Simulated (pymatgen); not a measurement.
# X-ray powder lines of SrB₆

SrB₆ is cubic, space group Pm3̄m (No. 221). The X-ray powder pattern was calculated from the crystal structure from 1° to 50° for X-rays of 0.7749 Å (kinematic theory, neutral, spherical atoms, B factors of 1.1 to 1.6 Å²). Lines under 0.5 % of the strongest are left out.

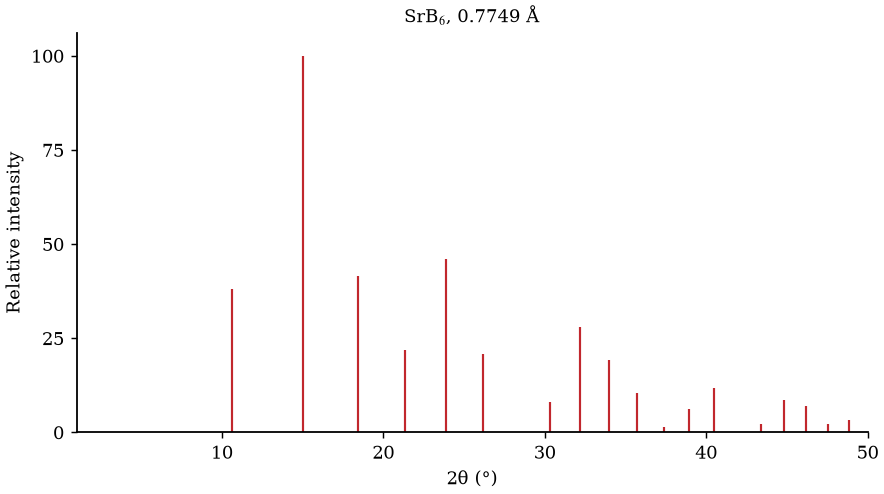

**The line at 18.43° is (111). How long is the edge of the cubic cell?** a = d√3 = 2.419 × 1.732 = 4.19 Å.

**Which spacing of lattice planes gives the strongest line?** d = λ / (2 sin θ) = 0.7749 / (2 × sin 7.515°) = 2.962 Å; the planes are (110).

**Where would the line at 18.43° stand with Cr Kα radiation (2.291 Å)?** The spacing stays at 2.419 Å, so sin θ = 2.291 / (2 × 2.419) = 0.4735 and 2θ = 56.5°.

The run (pymatgen, X-ray powder pattern, SrB6) took 1.3 s on 1 thread of Arm Neoverse V2, shared host.
